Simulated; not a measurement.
# TiSi₂: valence photoemission at five photon energies

TiSi₂, orthorhombic, space group Cmcm (No. 63), with a = 3.530 Å, b = 13.519 Å and c = 3.565 Å. Calculated with the PBE functional (a plane-wave cutoff of 420 eV and 12 × 12 × 12 k-points); the density of states was taken on 16 × 16 × 16 k-points. Each shell's density of states is weighted with its atomic cross section and broadened (Gaussian of 0.45 eV, Lorentzian of 0.05 eV growing by 0.05 eV per eV of depth).

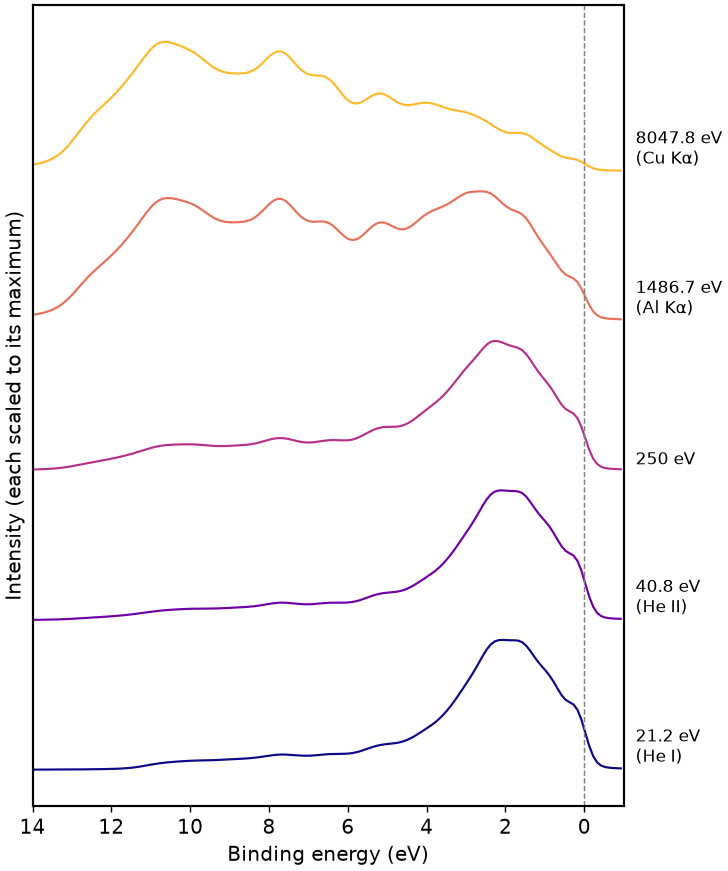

Shares of the plotted intensity:

```
    photon energy  Ti 3d (%)  Si 3s (%)  Si 3p (%)  Ti 4s (%)
   21.2 eV (He I)         88          3          8          0
  40.8 eV (He II)         83          6         10          0
           250 eV         54         18         27          1
1486.7 eV (Al Kα)         14         59         22          5
8047.8 eV (Cu Kα)          1         81          6         11
```

Si 3s gives 3 % of the plotted intensity at 21.2 eV and 81 % at 8047.8 eV.

Measured spectra hold satellites and a background too, and their peaks are shifted by self-energy effects. The run says nothing on whether this crystal structure is the stable one.

Cost of the run (SCF, bands and DOS, PBE, TiSi2, 6 atoms, k-mesh 12×12×12, cutoff 420 eV, dense mesh 16×16×16): 42 s of wall time on 2 threads of Arm Neoverse V2, shared host.
